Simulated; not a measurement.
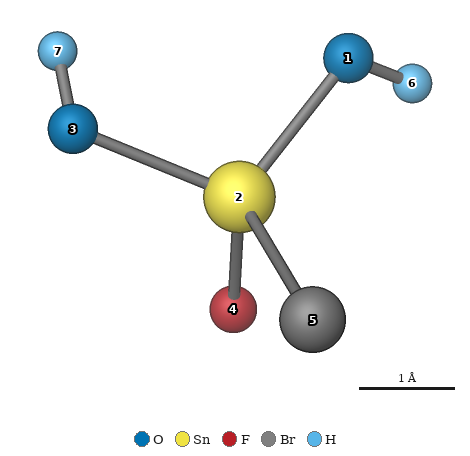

*The structure as given in the input (ball-and-stick view, seen at a tilt; atoms are numbered from 1 in the order of the input). Sticks mark near contacts.*

Run report: SnH$_{2}$BrO$_{2}$F, molecular dynamics (part 1 of 2)

System: SnH$_{2}$BrO$_{2}$F.
Method: RKS PBE-d3bjatm/def2-SVP.

The geometry comes from this level: PBE0-D4/def2-TZVP. Figures and captions count atoms from 1; the log counts them from 0 in places.

Input:
```yaml
crystal:
  periodic: [false, false, false]
  atoms:
    - {symbol: O, position_ang: [-1.106308, 0.306401, 1.162093]}
    - {symbol: Sn, position_ang: [0.077734, 0.115655, -0.358100]}
    - {symbol: O, position_ang: [1.766990, -0.563636, 0.279290]}
    - {symbol: F, position_ang: [-0.760107, -1.157361, -1.502874]}
    - {symbol: Br, position_ang: [0.443322, 2.125260, -1.666793]}
    - {symbol: H, position_ang: [-2.030210, 0.158862, 0.938316]}
    - {symbol: H, position_ang: [1.669780, -1.053282, 1.102269]}
basis:
  gaussian: {orbitals: def2-SVP}
hamiltonian: {xc: {name: PBE}, dispersion: d3bjatm}
md: {timestep: 0.5 fs, n_steps: 30, ensemble: nve, temperature: 300, initial_velocities: maxwell_boltzmann, seed: 458}
```

Machine: 4 threads of Arm Neoverse V2, 23 GiB of memory available, shared host.

Launch command:
```bash
dft run in.yaml --threads 4 --pin off --events-out ev --progress --plain --max-ram 10444MiB
```

What the program printed:
```
Functional definition: PBE
  name "PBE"
  cite "Perdew, Burke & Ernzerhof, Phys. Rev. Lett. 77, 3865 (1996) doi:10.1103/PhysRevLett.77.3865"
  parent pbe
  parameter kappa = 0.804
  parameter beta = 0.06672455060314922
  exchange = pbe_x(kappa = kappa, mu = beta*pi^2/3)
  correlation = pbe_c(beta = beta)
1186 factors; their error is unknown
mean field evaluation 1: about -82679.2223 eV, gradient 8.6e1 eV
mean field evaluation 2: about -82575.2329 eV, gradient 2.2e2 eV
mean field evaluation 4: about -82691.0733 eV, gradient 2.9e1 eV
mean field evaluation 8: about -82692.4352 eV, gradient 5.1e-1 eV
mean field evaluation 16: about -82692.3658 eV, gradient 9.3e-4 eV
mean field -82692.36583171 eV, -3038.8883934167 hartree, gradient 2.8e-5 eV, S^2 0.000000; 0 other end points of the search recorded, 0 dependent functions left out
the calculation of the forces begins
reference -82692.36587064 eV, -3038.8883948474 hartree; 42, 42 occupied and 68, 68 virtual orbitals, 1186 factors
md step     0: t =     0.00 fs  T =   300.0 K  F+E_penalty+E_count = -82692.51136964 eV  E_kin = 0.193890 eV  conserved = -82692.31747964 eV  (28 SCF iters)
these checks for a lower state are left out or cut short: starts, cluster_reference, orbital_swaps, neighbouring_geometries, increment
1186 factors; their error is unknown
mean field -82692.36199280 eV, -3038.8882523394 hartree, gradient 8.3e-5 eV, S^2 0.000000; 0 other end points of the search recorded, 0 dependent functions left out
the calculation of the forces begins
reference -82692.36203173 eV, -3038.8882537698 hartree; 42, 42 occupied and 68, 68 virtual orbitals, 1186 factors
md step     1: t =     0.50 fs  T =   294.3 K  F+E_penalty+E_count = -82692.50753174 eV  E_kin = 0.190220 eV  conserved = -82692.31731135 eV  (27 SCF iters)
[... from here on the SCF iterations and repeated set-up lines of each step are left out, up to the last step ...]
md step     2: t =     1.00 fs  T =   293.8 K  F+E_penalty+E_count = -82692.50716063 eV  E_kin = 0.189894 eV  conserved = -82692.31726695 eV  (27 SCF iters)
md step     3: t =     1.50 fs  T =   299.4 K  F+E_penalty+E_count = -82692.51086532 eV  E_kin = 0.193486 eV  conserved = -82692.31737976 eV  (27 SCF iters)
md step     4: t =     2.00 fs  T =   308.5 K  F+E_penalty+E_count = -82692.51694120 eV  E_kin = 0.199357 eV  conserved = -82692.31758414 eV  (27 SCF iters)
md step     5: t =     2.50 fs  T =   316.6 K  F+E_penalty+E_count = -82692.52235103 eV  E_kin = 0.204591 eV  conserved = -82692.31776010 eV  (27 SCF iters)
md step     6: t =     3.00 fs  T =   319.8 K  F+E_penalty+E_count = -82692.52450825 eV  E_kin = 0.206693 eV  conserved = -82692.31781549 eV  (27 SCF iters)
md step     7: t =     3.50 fs  T =   317.1 K  F+E_penalty+E_count = -82692.52266517 eV  E_kin = 0.204930 eV  conserved = -82692.31773532 eV  (27 SCF iters)
md step     8: t =     4.00 fs  T =   310.4 K  F+E_penalty+E_count = -82692.51815709 eV  E_kin = 0.200585 eV  conserved = -82692.31757247 eV  (27 SCF iters)
md step     9: t =     4.50 fs  T =   303.6 K  F+E_penalty+E_count = -82692.51360637 eV  E_kin = 0.196201 eV  conserved = -82692.31740574 eV  (27 SCF iters)
md step    10: t =     5.00 fs  T =   300.8 K  F+E_penalty+E_count = -82692.51169639 eV  E_kin = 0.194394 eV  conserved = -82692.31730212 eV  (27 SCF iters)
md step    11: t =     5.50 fs  T =   304.5 K  F+E_penalty+E_count = -82692.51410685 eV  E_kin = 0.196810 eV  conserved = -82692.31729687 eV  (27 SCF iters)
md step    12: t =     6.00 fs  T =   315.0 K  F+E_penalty+E_count = -82692.52094182 eV  E_kin = 0.203553 eV  conserved = -82692.31738857 eV  (27 SCF iters)
md step    13: t =     6.50 fs  T =   329.9 K  F+E_penalty+E_count = -82692.53074063 eV  E_kin = 0.213197 eV  conserved = -82692.31754363 eV  (27 SCF iters)
md step    14: t =     7.00 fs  T =   345.5 K  F+E_penalty+E_count = -82692.54101364 eV  E_kin = 0.223308 eV  conserved = -82692.31770571 eV  (27 SCF iters)
md step    15: t =     7.50 fs  T =   358.0 K  F+E_penalty+E_count = -82692.54915232 eV  E_kin = 0.231344 eV  conserved = -82692.31780833 eV  (27 SCF iters)
md step    16: t =     8.00 fs  T =   364.7 K  F+E_penalty+E_count = -82692.55347459 eV  E_kin = 0.235675 eV  conserved = -82692.31779915 eV  (27 SCF iters)
md step    17: t =     8.50 fs  T =   365.7 K  F+E_penalty+E_count = -82692.55403242 eV  E_kin = 0.236364 eV  conserved = -82692.31766803 eV  (27 SCF iters)
md step    18: t =     9.00 fs  T =   364.0 K  F+E_penalty+E_count = -82692.55274313 eV  E_kin = 0.235275 eV  conserved = -82692.31746861 eV  (27 SCF iters)
md step    19: t =     9.50 fs  T =   364.0 K  F+E_penalty+E_count = -82692.55254682 eV  E_kin = 0.235240 eV  conserved = -82692.31730728 eV  (27 SCF iters)
md step    20: t =    10.00 fs  T =   369.0 K  F+E_penalty+E_count = -82692.55580158 eV  E_kin = 0.238517 eV  conserved = -82692.31728476 eV  (29 SCF iters)
md step    21: t =    10.50 fs  T =   379.7 K  F+E_penalty+E_count = -82692.56279961 eV  E_kin = 0.245377 eV  conserved = -82692.31742271 eV  (27 SCF iters)
md step    22: t =    11.00 fs  T =   392.7 K  F+E_penalty+E_count = -82692.57146486 eV  E_kin = 0.253823 eV  conserved = -82692.31764149 eV  (27 SCF iters)
md step    23: t =    11.50 fs  T =   403.4 K  F+E_penalty+E_count = -82692.57853887 eV  E_kin = 0.260722 eV  conserved = -82692.31781643 eV  (27 SCF iters)
md step    24: t =    12.00 fs  T =   407.8 K  F+E_penalty+E_count = -82692.58143735 eV  E_kin = 0.263576 eV  conserved = -82692.31786165 eV  (27 SCF iters)
md step    25: t =    12.50 fs  T =   405.0 K  F+E_penalty+E_count = -82692.57955284 eV  E_kin = 0.261781 eV  conserved = -82692.31777207 eV  (28 SCF iters)
md step    26: t =    13.00 fs  T =   397.3 K  F+E_penalty+E_count = -82692.57436012 eV  E_kin = 0.256755 eV  conserved = -82692.31760545 eV  (27 SCF iters)
md step    27: t =    13.50 fs  T =   388.5 K  F+E_penalty+E_count = -82692.56854126 eV  E_kin = 0.251101 eV  conserved = -82692.31744034 eV  (27 SCF iters)
md step    28: t =    14.00 fs  T =   382.8 K  F+E_penalty+E_count = -82692.56476077 eV  E_kin = 0.247420 eV  conserved = -82692.31734029 eV  (27 SCF iters)
md step    29: t =    14.50 fs  T =   382.7 K  F+E_penalty+E_count = -82692.56465003 eV  E_kin = 0.247313 eV  conserved = -82692.31733719 eV  (27 SCF iters)
these checks for a lower state are left out or cut short: starts, cluster_reference, orbital_swaps, neighbouring_geometries, increment
1186 factors; their error is unknown
mean field -82692.42448481 eV, -3038.8905488782 hartree, gradient 7.3e-5 eV, S^2 0.000000; 0 other end points of the search recorded, 0 dependent functions left out
the calculation of the forces begins
reference -82692.42452404 eV, -3038.8905503199 hartree; 42, 42 occupied and 68, 68 virtual orbitals, 1186 factors
1186 factors; their error is unknown
mean field evaluation 192: about -82679.1279 eV, gradient 8.6e1 eV
mean field -82692.42448481 eV, -3038.8905488782 hartree, gradient 7.3e-5 eV, S^2 0.000000; 1 other end points of the search recorded, 0 dependent functions left out
the calculation of the forces begins
reference -82692.42452404 eV, -3038.8905503199 hartree; 42, 42 occupied and 68, 68 virtual orbitals, 1186 factors
md step    30: t =    15.00 fs  T =   388.1 K  F+E_penalty+E_count = -82692.56828616 eV  E_kin = 0.250858 eV  conserved = -82692.31742768 eV  (29 SCF iters)
```

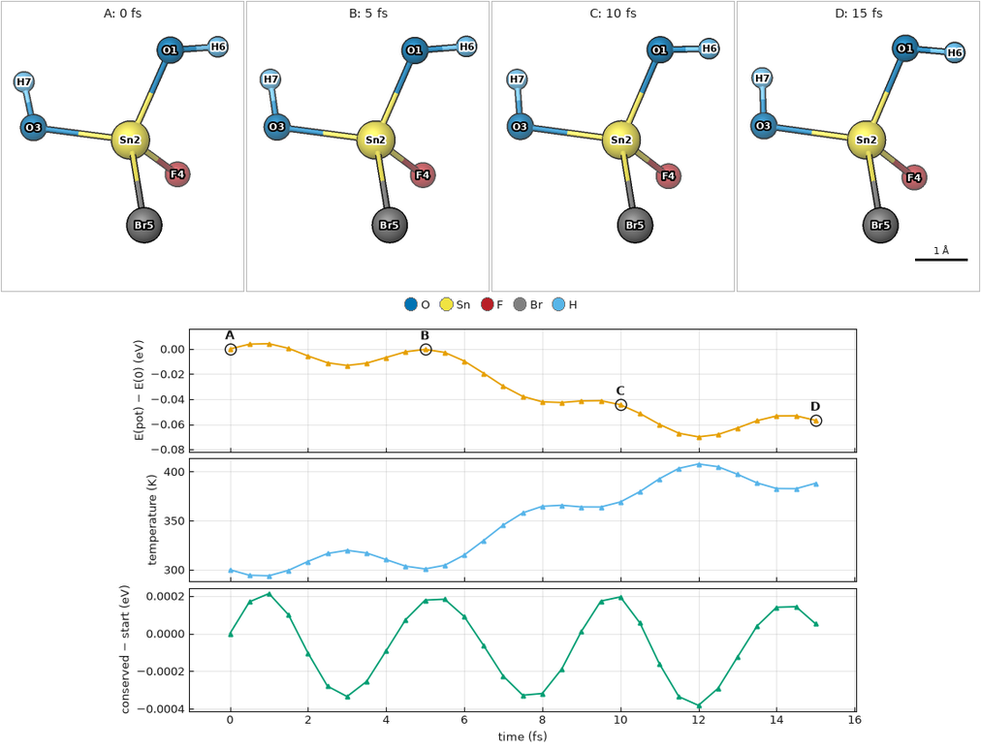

*Frames of the molecular dynamics (ball-and-stick, seen at a tilt) above the curves, on which the letters mark them.*

The trajectory kept here has 31 frames over 15 fs. The temperature starts at 300 K, ranges from 294 to 408 K and averages 382 K over the second half. The potential energy ends 0.057 eV below its first value. The conserved quantity stays within 0.00059 eV. After an unweighted best fit of the last frame on the first, the root-mean-square displacement is 0.20 Å, and H6 has moved furthest (0.38 Å).

```
Total energy: -82692.56832539 eV, -3038.8958349221 hartree
Atom 0 at    -1.103396     0.348997     1.207175 Å, force    -1.290194     0.564704     0.010894 eV/Å
Atom 1 at     0.071102     0.102415    -0.360289 Å, force     1.023781    -0.397980     0.300300 eV/Å
Atom 2 at     1.857706    -0.589315     0.340212 Å, force    -1.069966     0.051600     0.046648 eV/Å
Atom 3 at    -0.758903    -1.170246    -1.572307 Å, force    -0.078198    -0.192390    -0.073796 eV/Å
Atom 4 at     0.434116     2.136674    -1.669101 Å, force     0.077569     0.422875    -0.273388 eV/Å
Atom 5 at    -1.960944     0.808130     0.942483 Å, force     1.105911    -0.598612     0.281067 eV/Å
Atom 6 at     1.602559    -1.073717     1.165013 Å, force     0.231095     0.149803    -0.291725 eV/Å
Dipole moment:    -0.252323     0.161424     0.304080 e Å
```

Trajectory as extended XYZ (Å, eV, eV/Å), 28 of the 31 frames kept, from step=0 to step=30:
```
7
Properties=species:S:1:pos:R:3:forces:R:3 step=0 time_fs=0.0 energy=-82692.51137 temperature=300.0
O    -1.1063    0.3064    1.1621    0.0054   0.2417   1.2148
Sn    0.0777    0.1157   -0.3581    0.0413   0.4815  -0.1882
O     1.7670   -0.5636    0.2793    1.2340  -0.0142  -0.2766
F    -0.7601   -1.1574   -1.5029   -0.5451  -0.8446  -0.7574
Br    0.4433    2.1253   -1.6668    0.1287   0.6133  -0.3909
H    -2.0302    0.1589    0.9383   -0.7177  -0.1067  -0.2393
H     1.6698   -1.0533    1.1023   -0.1466  -0.3711   0.6376
7
Properties=species:S:1:pos:R:3:forces:R:3 step=1 time_fs=0.5 energy=-82692.50753 temperature=294.3
O    -1.1048    0.3075    1.1610    0.2735   0.2667   1.3149
Sn    0.0773    0.1151   -0.3581    0.1312   0.4818  -0.1827
O     1.7693   -0.5642    0.2810    1.1577  -0.0191  -0.2467
F    -0.7591   -1.1563   -1.5039   -0.5566  -0.8662  -0.7761
Br    0.4430    2.1254   -1.6667    0.1284   0.6100  -0.3888
H    -2.0278    0.1819    0.9440   -0.9957  -0.1298  -0.3103
H     1.6670   -1.0539    1.1046   -0.1384  -0.3435   0.5897
7
Properties=species:S:1:pos:R:3:forces:R:3 step=2 time_fs=1.0 energy=-82692.50716 temperature=293.8
O    -1.1032    0.3086    1.1601    0.3841   0.2606   1.3766
Sn    0.0769    0.1146   -0.3582    0.2183   0.4789  -0.1778
O     1.7718   -0.5647    0.2826    1.0715  -0.0691  -0.1415
F    -0.7582   -1.1553   -1.5049   -0.5663  -0.8848  -0.7923
Br    0.4426    2.1255   -1.6666    0.1280   0.6071  -0.3871
H    -2.0279    0.2046    0.9489   -1.1148  -0.1222  -0.3434
H     1.6640   -1.0554    1.1084   -0.1209  -0.2704   0.4655
7
Properties=species:S:1:pos:R:3:forces:R:3 step=3 time_fs=1.5 energy=-82692.51087 temperature=299.4
O    -1.1015    0.3098    1.1594    0.3103   0.2324   1.3976
Sn    0.0764    0.1141   -0.3582    0.3026   0.4726  -0.1741
O     1.7745   -0.5652    0.2843    0.9763  -0.1523   0.0190
F    -0.7574   -1.1544   -1.5061   -0.5740  -0.9005  -0.8058
Br    0.4423    2.1257   -1.6666    0.1278   0.6045  -0.3858
H    -2.0305    0.2270    0.9529   -1.0481  -0.0928  -0.3359
H     1.6606   -1.0575    1.1133   -0.0949  -0.1639   0.2850
7
Properties=species:S:1:pos:R:3:forces:R:3 step=4 time_fs=2.0 energy=-82692.51694 temperature=308.5
O    -1.0998    0.3110    1.1589    0.0643   0.1958   1.3833
Sn    0.0760    0.1136   -0.3583    0.3842   0.4632  -0.1718
O     1.7773   -0.5658    0.2859    0.8741  -0.2524   0.2079
F    -0.7566   -1.1536   -1.5074   -0.5798  -0.9130  -0.8165
Br    0.4419    2.1259   -1.6665    0.1277   0.6020  -0.3848
H    -2.0357    0.2491    0.9562   -0.8079  -0.0555  -0.2936
H     1.6570   -1.0600    1.1189   -0.0627  -0.0401   0.0754
7
Properties=species:S:1:pos:R:3:forces:R:3 step=6 time_fs=3.0 energy=-82692.52451 temperature=319.8
O    -1.0965    0.3135    1.1585   -0.7376   0.1468   1.2940
Sn    0.0752    0.1126   -0.3584    0.5396   0.4359  -0.1695
O     1.7832   -0.5671    0.2893    0.6594  -0.4385   0.5624
F    -0.7553   -1.1525   -1.5103   -0.5846  -0.9279  -0.8284
Br    0.4412    2.1263   -1.6665    0.1275   0.5970  -0.3832
H    -2.0510    0.2932    0.9608   -0.0128  -0.0069  -0.1532
H     1.6495   -1.0651    1.1301    0.0086   0.1936  -0.3221
7
Properties=species:S:1:pos:R:3:forces:R:3 step=7 time_fs=3.5 energy=-82692.52266 temperature=317.1
O    -1.0949    0.3148    1.1586   -1.1640   0.1467   1.2421
Sn    0.0748    0.1121   -0.3585    0.6133   0.4184  -0.1681
O     1.7864   -0.5678    0.2911    0.5523  -0.4988   0.6851
F    -0.7547   -1.1521   -1.5119   -0.5835  -0.9299  -0.8291
Br    0.4409    2.1266   -1.6665    0.1272   0.5941  -0.3822
H    -2.0592    0.3151    0.9624    0.4134  -0.0083  -0.0810
H     1.6457   -1.0670    1.1348    0.0413   0.2779  -0.4668
```

The run behind this (7 atoms in its input) took 31 s of wall time on 4 threads of Arm Neoverse V2. The machine was shared with other jobs. The program was a development build.
